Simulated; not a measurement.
# Sr₃SnO: vibrational heat capacity

Sr₃SnO in the cubic space group Pm3̄m, with a = 5.092 Å. The phonons behind the curve were computed with PBEsol by linear response on a 2 × 2 × 2 mesh of wavevectors (a plane-wave cutoff of 420 eV and 8 × 8 × 8 k-points), at the computed lattice constants.

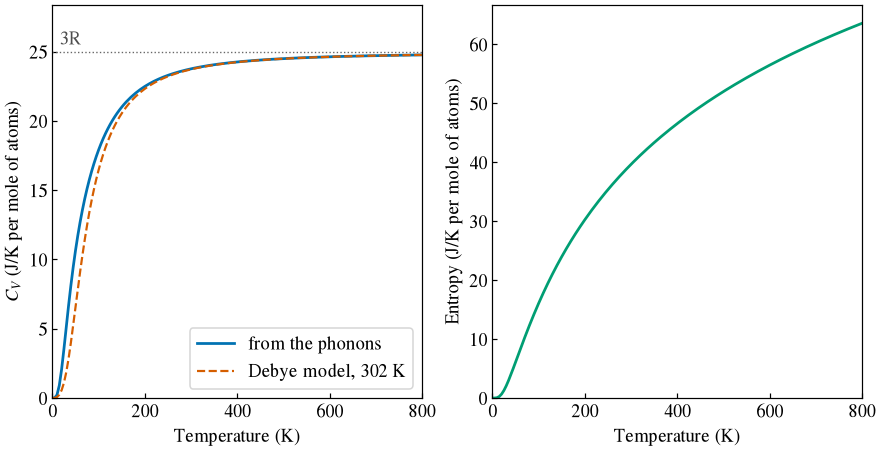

At 300 K the heat capacity is 23.8 J/K per mole of atoms, 95 % of the classical 3R = 24.9. Half of 3R is reached at 59 K and 90 % at 198 K. The highest phonon frequency is 346 cm⁻¹, which corresponds to 498 K: far below that temperature the stiffest modes are hardly excited. The dashed line is a Debye model with 302 K, taken from the second moment of the spectrum. It departs most near 45 K, where it is 4.2 J/K lower than the sum over the computed modes. The vibrational entropy at 300 K is 39.6 J/K per mole of atoms. The calculation is harmonic and at constant volume, so a measured heat capacity at constant pressure lies somewhat higher at high temperature.

The run (DFPT phonons, PBEsol, Sr3SnO, 5 atoms, k-mesh 8×8×8, cutoff 420 eV, q-mesh 2×2×2) took 4.5 min on 4 threads of Arm Neoverse V2, shared host.
